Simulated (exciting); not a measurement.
System: Zn.

Input file:

```
<input>
  <title>Zn</title>
  <structure speciespath="./" tshift="false">
    <crystal scale="1">
      <basevect>-2.965050209404 2.965050209404 2.965050209404</basevect>
      <basevect>2.965050209404 -2.965050209404 2.965050209404</basevect>
      <basevect>2.965050209404 2.965050209404 -2.965050209404</basevect>
    </crystal>
    <species speciesfile="Zn.xml" rmt="2">
      <atom coord="0.000000000000 0.000000000000 0.000000000000"/>
    </species>
  </structure>
  <groundstate do="fromscratch" ngridk="12 12 12" rgkmax="8" gmaxvr="14" lmaxapw="10" lmaxmat="10" lmaxvr="8" xctype="GGA_PBE" stype="Fermi Dirac" swidth="0.00183747" nempty="8" ValenceRelativity="iora*" epsengy="1e-06" epspot="1e-06" maxscl="80" tforce="true" outputlevel="normal"/>
  <properties>
    <chargedensityplot>
      <plot3d>
        <box grid="14 14 14">
          <origin coord="0 0 0"/>
          <point coord="1 0 0"/>
          <point coord="0 1 0"/>
          <point coord="0 0 1"/>
        </box>
      </plot3d>
    </chargedensityplot>
    <elfplot>
      <plot3d>
        <box grid="14 14 14">
          <origin coord="0 0 0"/>
          <point coord="1 0 0"/>
          <point coord="0 1 0"/>
          <point coord="0 0 1"/>
        </box>
      </plot3d>
    </elfplot>
    <exccplot>
      <plot3d>
        <box grid="14 14 14">
          <origin coord="0 0 0"/>
          <point coord="1 0 0"/>
          <point coord="0 1 0"/>
          <point coord="0 0 1"/>
        </box>
      </plot3d>
    </exccplot>
  </properties>
</input>
```

Launched as:

```sh
OMP_NUM_THREADS=1 exciting_smp
```

Below, planes, directions and counts refer to the conventional cell (a = 3.14 Å, b = 3.14 Å, c = 3.14 Å, α = 90.00°, β = 90.00°, γ = 90.00°).

Space group Im-3m; a structure from a database of computed crystals, not necessarily the ambient phase.

These are results of exciting Kohn-Sham DFT of a periodic cell, PBE, all-electron LAPW+lo, shipped species files in exciting, not measurements.

What can the converged electron density and electron localisation function tell about the bonding?

Answer. Zn–Zn (2.72 Å): ρ is about 0.21 e/Å³ halfway; the ELF is about 0.30 at the midpoint (no localised pair shows between them).

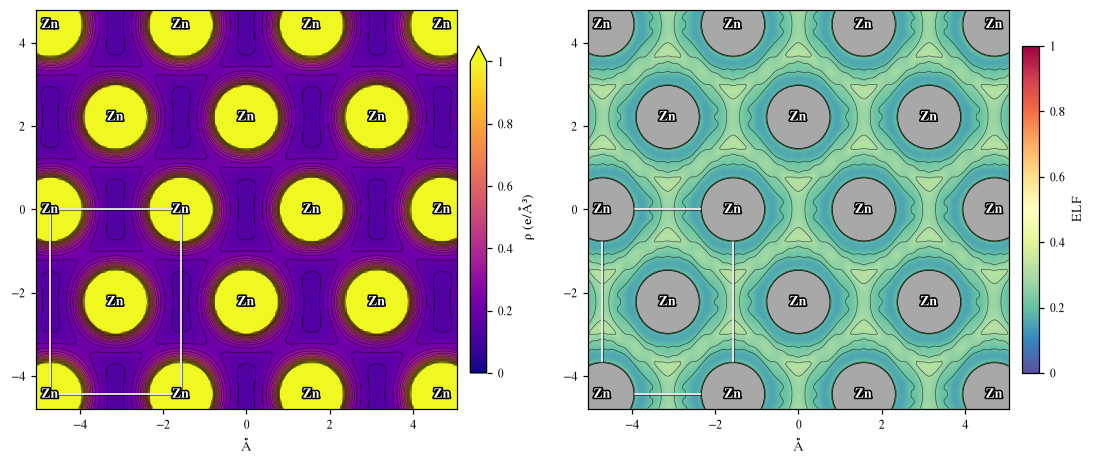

Computed electron density and electron localisation function on the (011) plane of the conventional cell, in this order. Grey discs cover the atomic cores in the ELF map. 

Time and hardware: the PBE single point behind this needed 37 s (wall time) on one thread of AMD EPYC 7R43 (Zen 3). The host was shared, so the time is rough.
